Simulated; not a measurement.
**Th$_{2}$CrN$_{3}$: geometry relaxation (part 1 of 3)**

Th$_{2}$CrN$_{3}$ (6 atoms in the cell), computed with DFT PBE, scalar-relativistic, plane waves, PAW, spin-polarised.

The structure derives from a Materials Project entry. It belongs to a series of runs on one base structure; here: volume 15.190 Å³/atom. Figures and captions count atoms from 1; the log counts them from 0 in places.

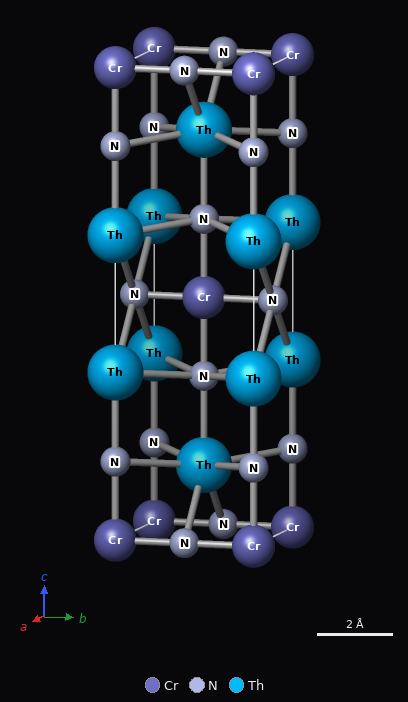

The input geometry (ball-and-stick view of the cell 2 times as large as that of the calculation, set on its symmetry axes, seen slightly off an axis).

### The input
```yaml
crystal:
  lattice:
    - [-1.8201877954, 1.9443336783, 6.4380249298]
    - [1.8201877954, -1.9443336783, 6.4380249298]
    - [1.8201877954, 1.9443336783, -6.4380249298]
  atoms:
    - { symbol: Cr, position: [0.0, 0.0, 0.0], spin: 2.2 }
    - { symbol: "N", position: [0.8338832464, 0.8338832464, 0.0] }
    - { symbol: "N", position: [0.1661167536, 0.1661167536, 0.0] }
    - { symbol: "N", position: [0.5, 0.0, 0.5] }
    - { symbol: Th, position: [0.3546917703, 0.3546917703, 0.0] }
    - { symbol: Th, position: [0.6453082297, 0.6453082297, 0.0] }
basis:
  ecutwfc: 420
  ecutrho_ratio: 4
kpoints:
  mp_grid: { grid: [8, 8, 8] }
hamiltonian:
  xc: pbe
scf:
  occupations: { method: gaussian, width: 0.05 }
output:
  forces: true
  stress: true
  eigenvalues: true
  populations: true
magnetization:
  spin_polarized: true
relax:
  f_tol: 0.04
  max_steps: 40
  cell: { stress_tol: 0.4, fix: [volume] }
```

Machine: 8 threads of Arm Neoverse V2, 24 GiB of memory available, shared host.

Command:
```bash
dft run input.yaml --threads 8 --pin off --max-ram 12288MiB --backend cpu --events-out ev --progress --plain --runs-dir out
```

### What the program printed
```
basis.fft_grid_basis auto: the FFT boxes are laid along the combinations [[1, 0, 1], [0, 1, 1], [0, 0, 1]] of the cell's own vectors, 3.889, 3.640 and 6.967 Å long. The dense box has 27×25×48 points. Along the cell's own vectors, as sized, it would have 48×48×48, 3.41 times as many. Of the 8 symmetry operations that the crystal satisfies within crystal.symmetry.tolerance (time reversal apart; of a slab, those that keep its plane) the dense box along the cell's own vectors carries 8, and the one as laid loses 6 of those. basis.fft_grid_basis: typed keeps the cell's own vectors: state it where this run's energies or levels are differenced outside the engine with another run's, or held beside a run that keeps those vectors.
Th: projections on atomic orbitals take those of the free atom [Xe 4f14 5d10] 5f0 6s2 6p6 6d2 7s2, of charge +0.00 (hamiltonian.pseudopotentials.projection_atoms); the dataset's partial waves leave at most 9.8e-5 of an orbital's norm unspanned inside its sphere
Engine: dft, aarch64-unknown-linux-gnu
Pseudopotentials: kind: paw
Pseudopotential: Cr, paw, valence charge 14, recommended cutoff 420 eV (normal), Cr.paw
Pseudopotential: N, paw, valence charge 5, recommended cutoff 420 eV (normal), N.paw
Pseudopotential: Th, paw, valence charge 12, recommended cutoff 420 eV (normal), Th.paw
Functional definition: PBE
  parameter kappa = 0.804
  parameter beta = 0.06672455060314922
  exchange = pbe_x(kappa = kappa, mu = beta*pi^2/3)
  correlation = pbe_c(beta = beta)
Crystal: 6 atoms, lattice volume = 91.138 Å³
Basis set: ecut = 420 eV, 1785 PW (Γ), FFT grids on a1+a3, a2+a3, a3, exchange–correlation on 54×50×96 points (8 copies of the dense FFT grid, shifted against one another)
Bands: 34, of which v1, the nominal top of the filled ones, is band 27 counted from 1 (26 counted from 0)
Symmetry: 8 space group operations
Space group: Immm (ITA 71), of the structure as read, at distance tolerance 4.5e-5 Å
Magnetic group: BNS 71.533 (UNI 631), of the structure as read, at distance tolerance 4.5e-5 Å
k-points: 95 of 512
Non-local potential: Cr, projectors of the file, l = 0: 3, l = 1: 2, l = 2: 3, l = 3: 1
Non-local potential: N, projectors of the file, l = 0: 2, l = 1: 2, l = 2: 1
Non-local potential: Th, projectors of the file, l = 0: 3, l = 1: 2, l = 2: 2, l = 3: 3
PAW form: soft (Blöchl's): semilocal exchange-correlation on the pseudo side does not see the compensation charge
PAW one-centre angular grid: Cr, 590 points (default); XC on 64 Gauss nodes
PAW one-centre angular grid: N, 110 points (default); XC on 64 Gauss nodes
PAW one-centre angular grid: Th, 590 points (default); XC on 64 Gauss nodes
Initial density: superposition of atomic densities (chi_scale 0.1, normalization cell, long waves kept (reshape's long-wave potential 0.00 eV rms))
Starting moments: Σ|m| = 2.2 μB on 1 of 6 sites
Initial wavefunctions: pseudopotential atomic-orbital guess
Functional: x = pbe(κ = 0.804, μ = 0.2195149727645171), c = pbe(β = 0.06672455060314922)
SCF iter   1: F=—  HF=-31003.150428 eV  |F-HF|=—  |Δ(HF+E_count)|=         —  Δρ=8.46e-2 (↑8.46e-2 ↓5.57e-2)  dr2=2.27e1  dr2_m=2.66e-1  M=1.968 μB ∫|m|=2.111 μB  β_m=0.30  ethr=3.10e-3  ⟨swp⟩=4.9  Hψ=23529  notcnv=0
Mixer restart at iter 1: flushing history
preconditioner: auto → Kerker (q_TF=auto, 2.493 Å⁻¹)  [metal: Δε(μ)=0.003 eV  Ē_g=11.826 eV  σ=0.050 eV  W_gap=0.04  n_scr=24 (ndim 8)  ℏωp=24.9 eV  f_vac=0.000  D(μ)=1.77/eV (n_scr^D=10)]
spin=Collinear: Kerker preconditioning applied to the charge; magnetization (m = ρ↑ − ρ↓) channel mixes plain (no charge-response kernel on spin).
SCF iter   2: F=—  HF=-31005.075783 eV  |F-HF|=—  |Δ(HF+E_count)|=    1.93e0  Δρ=1.94e-2 (↑1.94e-2 ↓1.92e-2)  dr2=9.31e-1  dr2_m=7.68e-2  M=1.993 μB ∫|m|=2.155 μB  β_m=0.32  ethr=3.10e-3  ⟨swp⟩=5.4  Hψ=21025  notcnv=0  defer=462
SCF iter   3: F=—  HF=-31004.890233 eV  |F-HF|=—  |Δ(HF+E_count)|=   1.86e-1  Δρ=1.52e-2 (↑1.52e-2 ↓1.33e-2)  dr2=3.29e-1  dr2_m=4.87e-2  M=2.019 μB ∫|m|=2.186 μB  β_m=0.63  ethr=1.76e-3  ⟨swp⟩=3.5  Hψ=10813  notcnv=0  defer=438
SCF iter   4: F=—  HF=-31004.933398 eV  |F-HF|=—  |Δ(HF+E_count)|=   4.32e-2  Δρ=7.80e-3 (↑7.80e-3 ↓2.83e-3)  dr2=1.32e-1  dr2_m=8.96e-3  M=2.078 μB ∫|m|=2.279 μB  β_m=0.64  ethr=6.20e-4  ⟨swp⟩=3.7  Hψ=13312  notcnv=0  defer=441
SCF iter   5: F=—  HF=-31004.986827 eV  |F-HF|=—  |Δ(HF+E_count)|=         —  Δρ=1.24e-2 (↑1.24e-2 ↓4.89e-3)  dr2=1.04e-1  dr2_m=5.95e-2  M=2.306 μB ∫|m|=2.506 μB  β_m=0.64  ethr=2.49e-4  ⟨swp⟩=3.7  Hψ=9333  notcnv=0  defer=434
Mixer restart at iter 5: flushing history
SCF iter   6: F=—  HF=-31004.991388 eV  |F-HF|=—  |Δ(HF+E_count)|=   4.56e-3  Δρ=4.32e-3 (↑1.85e-3 ↓4.32e-3)  dr2=1.68e-2  dr2_m=4.56e-3  M=2.286 μB ∫|m|=2.517 μB  β_m=0.67  ethr=1.96e-4  ⟨swp⟩=4.6  Hψ=14605  notcnv=0  defer=450
SCF iter   7: F=—  HF=-31004.992338 eV  |F-HF|=—  |Δ(HF+E_count)|=   9.50e-4  Δρ=5.03e-3 (↑5.03e-3 ↓1.50e-3)  dr2=2.13e-2  dr2_m=8.26e-3  M=2.339 μB ∫|m|=2.576 μB  β_m=0.70  ethr=3.17e-5  ⟨swp⟩=3.6  Hψ=14658  notcnv=0  defer=429
SCF iter   8: F=—  HF=-31004.988392 eV  |F-HF|=—  |Δ(HF+E_count)|=   3.95e-3  Δρ=1.03e-3 (↑1.03e-3 ↓7.45e-4)  dr2=3.13e-3  dr2_m=6.01e-5  M=2.333 μB ∫|m|=2.595 μB  β_m=0.85  ethr=3.17e-5  ⟨swp⟩=3.5  Hψ=11756  notcnv=0  defer=430
SCF iter   9: F=—  HF=-31004.989762 eV  |F-HF|=—  |Δ(HF+E_count)|=   1.37e-3  Δρ=7.07e-4 (↑7.07e-4 ↓2.50e-4)  dr2=5.13e-4  dr2_m=1.50e-4  M=2.325 μB ∫|m|=2.590 μB  β_m=0.76  ethr=5.90e-6  ⟨swp⟩=2.2  Hψ=9293  notcnv=0  defer=426
SCF iter  10: F=—  HF=-31004.989643 eV  |F-HF|=—  |Δ(HF+E_count)|=   1.19e-4  Δρ=2.34e-4 (↑2.34e-4 ↓8.03e-5)  dr2=1.03e-4  dr2_m=7.27e-6  M=2.330 μB ∫|m|=2.592 μB  β_m=0.83  ethr=9.68e-7  ⟨swp⟩=2.1  Hψ=9201  notcnv=0  defer=426
SCF iter  11: F=—  HF=-31004.989675 eV  |F-HF|=—  |Δ(HF+E_count)|=   3.18e-5  Δρ=1.31e-4 (↑1.31e-4 ↓4.47e-5)  dr2=4.23e-5  dr2_m=1.87e-6  M=2.329 μB ∫|m|=2.592 μB  β_m=0.92  ethr=1.94e-7  ⟨swp⟩=2.0  Hψ=7110  notcnv=0  defer=426
SCF iter  12: F=—  HF=-31004.989655 eV  |F-HF|=—  |Δ(HF+E_count)|=   2.01e-5  Δρ=2.51e-5 (↑1.57e-5 ↓2.51e-5)  dr2=2.26e-6  dr2_m=3.93e-8  M=2.328 μB ∫|m|=2.592 μB  β_m=0.84  ethr=7.98e-8  ⟨swp⟩=2.0  Hψ=8296  notcnv=0  defer=426
SCF iter  13: F=—  HF=-31004.989655 eV  |F-HF|=—  |Δ(HF+E_count)|=   2.92e-7  Δρ=1.12e-5 (↑8.17e-6 ↓1.12e-5)  dr2=2.66e-7  dr2_m=4.47e-8  M=2.328 μB ∫|m|=2.591 μB  β_m=0.74  ethr=4.27e-9  ⟨swp⟩=2.0  Hψ=8635  notcnv=0  defer=426
SCF iter  14: F=—  HF=-31004.989655 eV  |F-HF|=—  |Δ(HF+E_count)|=   2.53e-8  Δρ=3.29e-6 (↑3.29e-6 ↓1.60e-6)  dr2=3.55e-8  dr2_m=1.92e-9  M=2.328 μB ∫|m|=2.591 μB  β_m=0.79  ethr=5.02e-10  ⟨swp⟩=2.0  Hψ=9031  notcnv=0  defer=426
iter 15 did not close the SCF: its close was put off until two iterations running show no level that it waits for move by more than its bar (scf_convergence_deferred on its scf_iter line)
SCF iter  15: F=-31004.989655 eV  HF=-31004.989655 eV  |F-HF|=4.27e-8  |Δ(HF+E_count)|=   8.33e-9  Δρ=4.17e-6 (↑4.17e-6 ↓1.46e-6)  dr2=4.55e-8  dr2_m=1.94e-9  M=2.328 μB ∫|m|=2.591 μB  β_m=0.80  ethr=6.69e-11  ⟨swp⟩=13.8  Hψ=30930  notcnv=0
iter 16 did not close the SCF: its close was put off until two iterations running show no level that it waits for move by more than its bar (scf_convergence_deferred on its scf_iter line)
SCF iter  16: F=-31004.989655 eV  HF=-31004.989655 eV  |F-HF|=2.13e-9  |Δ(HF+E_count)|=   3.42e-9  Δρ=1.24e-6 (↑1.24e-6 ↓2.18e-7)  dr2=2.33e-9  dr2_m=3.16e-10  M=2.328 μB ∫|m|=2.591 μB  β_m=0.81  ethr=6.69e-11  ⟨swp⟩=2.0  Hψ=18066  notcnv=0
SCF iter  17: F=-31004.989655 eV  HF=-31004.989655 eV  |F-HF|=3.06e-10  |Δ(HF+E_count)|=  1.09e-10  Δρ=3.40e-7 (↑3.40e-7 ↓1.49e-7)  dr2=3.40e-10  dr2_m=9.40e-12  M=2.328 μB ∫|m|=2.591 μB  ethr=4.40e-12  ⟨swp⟩=1.0  Hψ=14176  notcnv=0
SCF 1 converged in 17 iterations: F = -31004.989655 eV  dr2 = 3.40e-10
  greatest PAW one-centre occupation: 1.000 electrons in one spin orbital (limit 2), on the Cr atom at site 0 (counted from 0), in its partial waves of l = 0
relax step   1: F+E_penalty+E_count = -31004.98965539 eV  Δ(F+E_penalty+E_count) = +0.000e0 eV  max|allowed force component| = 1.590e-1 eV/Å  Δτ_max = 0.0000 Å  P = -6.827 GPa  Ω = 91.138 Å³  fix = [volume]  reactions: volume -6.827 GPa  (17 SCF iters, dr2 threshold 1.00e-7 eV, accepted)
Basis set: ecut = 420 eV, 1771 PW (Γ), FFT grids on a1+a3, a2+a3, a3, exchange–correlation on 54×50×96 points (8 copies of the dense FFT grid, shifted against one another)
Initial density: handed on by an earlier stage of this run
Starting moments: Σ|m| = 2.2 μB on 1 of 6 sites; this step starts from the density that it was given
Initial wavefunctions: those handed on with the density
iter 1 solved again at ethr=5.31e-4 eV; its pass at ethr=3.10e-3 eV (dr2=2.82e-1 eV) is discarded
SCF iter   1: F=—  HF=-31004.971483 eV  |F-HF|=—  |Δ(HF+E_count)|=         —  Δρ=8.74e-3 (↑8.74e-3 ↓4.58e-3)  dr2=2.85e-1  dr2_m=1.61e-2  M=2.090 μB ∫|m|=2.436 μB  β_m=0.30  ethr=5.31e-4  ⟨swp⟩=1.2  Hψ=41054  notcnv=0  defer=1
preconditioner: auto → Kerker (q_TF=auto, 2.493 Å⁻¹)  [metal: Δε(μ)=0.044 eV  Ē_g=10.611 eV  σ=0.050 eV  W_gap=0.42  n_scr=24 (ndim 8)  ℏωp=24.9 eV  f_vac=0.000  D(μ)=1.51/eV (n_scr^D=6)]
spin=Collinear: Kerker preconditioning applied to the charge; magnetization (m = ρ↑ − ρ↓) channel mixes plain (no charge-response kernel on spin).
SCF iter   2: F=—  HF=-31004.959730 eV  |F-HF|=—  |Δ(HF+E_count)|=   1.18e-2  Δρ=4.49e-3 (↑4.49e-3 ↓3.17e-3)  dr2=1.26e-1  dr2_m=5.30e-3  M=2.102 μB ∫|m|=2.442 μB  β_m=0.47  ethr=5.31e-4  ⟨swp⟩=2.4  Hψ=7974  notcnv=0  defer=1
SCF iter   3: F=—  HF=-31004.945119 eV  |F-HF|=—  |Δ(HF+E_count)|=   1.46e-2  Δρ=1.71e-3 (↑1.71e-3 ↓1.41e-3)  dr2=3.21e-2  dr2_m=6.71e-4  M=2.103 μB ∫|m|=2.435 μB  β_m=0.57  ethr=2.38e-4  ⟨swp⟩=2.8  Hψ=8381  notcnv=0  defer=5
SCF iter   4: F=—  HF=-31004.937926 eV  |F-HF|=—  |Δ(HF+E_count)|=   7.19e-3  Δρ=1.23e-3 (↑1.23e-3 ↓9.23e-4)  dr2=4.79e-3  dr2_m=7.48e-5  M=2.101 μB ∫|m|=2.426 μB  β_m=0.53  ethr=6.05e-5  ⟨swp⟩=2.5  Hψ=10614  notcnv=0  defer=86
SCF iter   5: F=—  HF=-31004.939028 eV  |F-HF|=—  |Δ(HF+E_count)|=   1.10e-3  Δρ=5.23e-4 (↑5.23e-4 ↓4.56e-4)  dr2=8.30e-4  dr2_m=2.98e-5  M=2.100 μB ∫|m|=2.423 μB  β_m=0.77  ethr=9.04e-6  ⟨swp⟩=2.1  Hψ=10275  notcnv=0  defer=189
SCF iter   6: F=—  HF=-31004.939332 eV  |F-HF|=—  |Δ(HF+E_count)|=   3.04e-4  Δρ=1.93e-4 (↑1.93e-4 ↓1.17e-4)  dr2=5.78e-5  dr2_m=4.69e-6  M=2.102 μB ∫|m|=2.421 μB  β_m=0.88  ethr=1.57e-6  ⟨swp⟩=2.0  Hψ=8852  notcnv=0  defer=275
SCF iter   7: F=—  HF=-31004.939363 eV  |F-HF|=—  |Δ(HF+E_count)|=   3.05e-5  Δρ=1.58e-4 (↑1.58e-4 ↓5.88e-5)  dr2=4.69e-5  dr2_m=2.70e-6  M=2.101 μB ∫|m|=2.420 μB  β_m=0.86  ethr=1.09e-7  ⟨swp⟩=2.0  Hψ=9073  notcnv=0  defer=271
SCF iter   8: F=—  HF=-31004.939370 eV  |F-HF|=—  |Δ(HF+E_count)|=   7.62e-6  Δρ=3.68e-5 (↑3.45e-5 ↓3.68e-5)  dr2=5.99e-6  dr2_m=3.37e-8  M=2.102 μB ∫|m|=2.420 μB  β_m=0.84  ethr=8.85e-8  ⟨swp⟩=2.0  Hψ=8615  notcnv=0  defer=253
SCF iter   9: F=—  HF=-31004.939370 eV  |F-HF|=—  |Δ(HF+E_count)|=   1.93e-7  Δρ=1.18e-5 (↑1.18e-5 ↓6.46e-6)  dr2=1.37e-7  dr2_m=3.85e-8  M=2.102 μB ∫|m|=2.420 μB  β_m=0.92  ethr=1.13e-8  ⟨swp⟩=2.0  Hψ=9036  notcnv=0  defer=251
iter 10 did not close the SCF: its close was put off until two iterations running show no level that it waits for move by more than its bar (scf_convergence_deferred on its scf_iter line)
SCF iter  10: F=-31004.939370 eV  HF=-31004.939370 eV  |F-HF|=5.02e-9  |Δ(HF+E_count)|=   5.49e-8  Δρ=2.73e-6 (↑2.73e-6 ↓2.17e-6)  dr2=1.57e-8  dr2_m=1.32e-9  M=2.102 μB ∫|m|=2.420 μB  β_m=0.96  ethr=2.58e-10  ⟨swp⟩=9.2  Hψ=26619  notcnv=0
iter 11 did not close the SCF: its close was put off until two iterations running show no level that it waits for move by more than its bar (scf_convergence_deferred on its scf_iter line)
SCF iter  11: F=-31004.939370 eV  HF=-31004.939370 eV  |F-HF|=1.22e-8  |Δ(HF+E_count)|=   3.28e-9  Δρ=2.36e-6 (↑2.36e-6 ↓9.86e-7)  dr2=1.31e-8  dr2_m=5.50e-10  M=2.102 μB ∫|m|=2.420 μB  β_m=0.97  ethr=2.97e-11  ⟨swp⟩=1.7  Hψ=18628  notcnv=0
SCF iter  12: F=-31004.939370 eV  HF=-31004.939370 eV  |F-HF|=3.54e-9  |Δ(HF+E_count)|=  6.66e-10  Δρ=9.84e-7 (↑9.84e-7 ↓5.20e-7)  dr2=3.65e-9  dr2_m=5.60e-11  M=2.102 μB ∫|m|=2.420 μB  ethr=2.47e-11  ⟨swp⟩=1.0  Hψ=15250  notcnv=0
the search or the solves at the SCF's close seem to have found levels that the self-consistency loop had missed (the run counts 1). By its estimate they hold under 1e-12 electrons; where the run keeps them, the occupations were computed again with them
SCF 2 converged in 12 iterations: F = -31004.939370 eV  dr2 = 3.65e-9
relax step   2: F+E_penalty+E_count = -31004.93937015 eV  Δ(F+E_penalty+E_count) = +5.029e-2 eV  max|allowed force component| = 9.162e-1 eV/Å  Δτ_max = 0.0515 Å  P = -7.752 GPa  Ω = 91.138 Å³  energy of the carried Pulay correction = -1.491e-16 eV  fix = [volume]  (12 SCF iters, dr2 threshold 6.00e-7 eV, rejected (line search))
Basis set: ecut = 420 eV, 1769 PW (Γ), FFT grids on a1+a3, a2+a3, a3, exchange–correlation on 54×50×96 points (8 copies of the dense FFT grid, shifted against one another)
iter 1 solved again at ethr=3.00e-4 eV; its pass at ethr=3.10e-3 eV (dr2=1.59e-1 eV) is discarded
SCF iter   1: F=—  HF=-31005.017745 eV  |F-HF|=—  |Δ(HF+E_count)|=         —  Δρ=6.04e-3 (↑6.04e-3 ↓3.48e-3)  dr2=1.60e-1  dr2_m=6.99e-3  M=2.258 μB ∫|m|=2.519 μB  β_m=0.30  ethr=3.00e-4  ⟨swp⟩=1.2  Hψ=42587  notcnv=0
preconditioner: auto → Kerker (q_TF=auto, 2.493 Å⁻¹)  [metal: Δε(μ)=0.025 eV  Ē_g=10.591 eV  σ=0.050 eV  W_gap=0.27  n_scr=24 (ndim 8)  ℏωp=24.9 eV  f_vac=0.000  D(μ)=2.19/eV (n_scr^D=12)]
spin=Collinear: Kerker preconditioning applied to the charge; magnetization (m = ρ↑ − ρ↓) channel mixes plain (no charge-response kernel on spin).
SCF iter   2: F=—  HF=-31005.011038 eV  |F-HF|=—  |Δ(HF+E_count)|=   6.71e-3  Δρ=2.74e-3 (↑2.74e-3 ↓2.14e-3)  dr2=7.02e-2  dr2_m=1.22e-3  M=2.233 μB ∫|m|=2.500 μB  β_m=0.44  ethr=3.00e-4  ⟨swp⟩=2.2  Hψ=7807  notcnv=0
SCF iter   3: F=—  HF=-31005.003477 eV  |F-HF|=—  |Δ(HF+E_count)|=   7.56e-3  Δρ=1.06e-3 (↑1.06e-3 ↓1.01e-3)  dr2=2.05e-2  dr2_m=7.43e-5  M=2.221 μB ∫|m|=2.496 μB  β_m=0.56  ethr=1.32e-4  ⟨swp⟩=2.1  Hψ=7716  notcnv=0  defer=3
SCF iter   4: F=—  HF=-31004.998479 eV  |F-HF|=—  |Δ(HF+E_count)|=   5.00e-3  Δρ=1.23e-3 (↑1.23e-3 ↓5.88e-4)  dr2=2.85e-3  dr2_m=1.56e-4  M=2.209 μB ∫|m|=2.491 μB  β_m=0.51  ethr=3.88e-5  ⟨swp⟩=2.3  Hψ=10020  notcnv=0  defer=6
SCF iter   5: F=—  HF=-31004.999230 eV  |F-HF|=—  |Δ(HF+E_count)|=   7.51e-4  Δρ=5.73e-4 (↑5.73e-4 ↓3.25e-4)  dr2=5.47e-4  dr2_m=5.71e-5  M=2.206 μB ∫|m|=2.490 μB  β_m=0.76  ethr=5.37e-6  ⟨swp⟩=2.1  Hψ=9800  notcnv=0  defer=17
SCF iter   6: F=—  HF=-31004.999489 eV  |F-HF|=—  |Δ(HF+E_count)|=   2.59e-4  Δρ=1.24e-4 (↑1.24e-4 ↓7.89e-5)  dr2=3.55e-5  dr2_m=1.03e-6  M=2.202 μB ∫|m|=2.485 μB  β_m=0.88  ethr=1.03e-6  ⟨swp⟩=2.1  Hψ=8893  notcnv=0  defer=88
SCF iter   7: F=—  HF=-31004.999521 eV  |F-HF|=—  |Δ(HF+E_count)|=   3.25e-5  Δρ=8.82e-5 (↑8.82e-5 ↓5.79e-5)  dr2=2.53e-5  dr2_m=2.77e-7  M=2.202 μB ∫|m|=2.485 μB  β_m=0.94  ethr=6.70e-8  ⟨swp⟩=2.4  Hψ=9300  notcnv=0  defer=83
SCF iter   8: F=—  HF=-31004.999524 eV  |F-HF|=—  |Δ(HF+E_count)|=   3.21e-6  Δρ=2.08e-5 (↑2.08e-5 ↓1.10e-5)  dr2=4.52e-7  dr2_m=1.19e-7  M=2.202 μB ∫|m|=2.485 μB  β_m=0.97  ethr=4.76e-8  ⟨swp⟩=2.0  Hψ=8592  notcnv=0  defer=76
SCF iter   9: F=—  HF=-31004.999524 eV  |F-HF|=—  |Δ(HF+E_count)|=   9.33e-8  Δρ=1.40e-5 (↑1.40e-5 ↓7.63e-6)  dr2=2.52e-7  dr2_m=4.96e-8  M=2.201 μB ∫|m|=2.485 μB  β_m=0.86  ethr=8.53e-10  ⟨swp⟩=2.0  Hψ=9169  notcnv=0  defer=76
SCF iter  10: F=—  HF=-31004.999524 eV  |F-HF|=—  |Δ(HF+E_count)|=   2.77e-8  Δρ=3.92e-6 (↑3.92e-6 ↓1.67e-6)  dr2=3.20e-8  dr2_m=1.85e-9  M=2.201 μB ∫|m|=2.485 μB  β_m=0.82  ethr=4.75e-10  ⟨swp⟩=2.0  Hψ=9293  notcnv=0  defer=77
SCF iter  11: F=—  HF=-31004.999524 eV  |F-HF|=—  |Δ(HF+E_count)|=   7.71e-9  Δρ=9.44e-7 (↑9.44e-7 ↓5.04e-7)  dr2=2.00e-9  dr2_m=1.09e-10  M=2.201 μB ∫|m|=2.485 μB  β_m=0.91  ethr=6.05e-11  ⟨swp⟩=2.0  Hψ=8337  notcnv=0  defer=77
SCF iter  12: F=-31004.999524 eV  HF=-31004.999524 eV  |F-HF|=2.18e-11  |Δ(HF+E_count)|=  5.57e-10  Δρ=1.89e-7 (↑1.89e-7 ↓1.44e-7)  dr2=4.87e-11  dr2_m=8.75e-12  M=2.201 μB ∫|m|=2.485 μB  ethr=3.77e-12  ⟨swp⟩=7.3  Hψ=25276  notcnv=0
SCF 3 converged in 12 iterations: F = -31004.999524 eV  dr2 = 4.87e-11
```

The PBE fixed-volume relaxation behind this (6 atoms in its input) took 33 s of wall time on 8 threads of Arm Neoverse V2. The machine was shared, and the program was a development build.
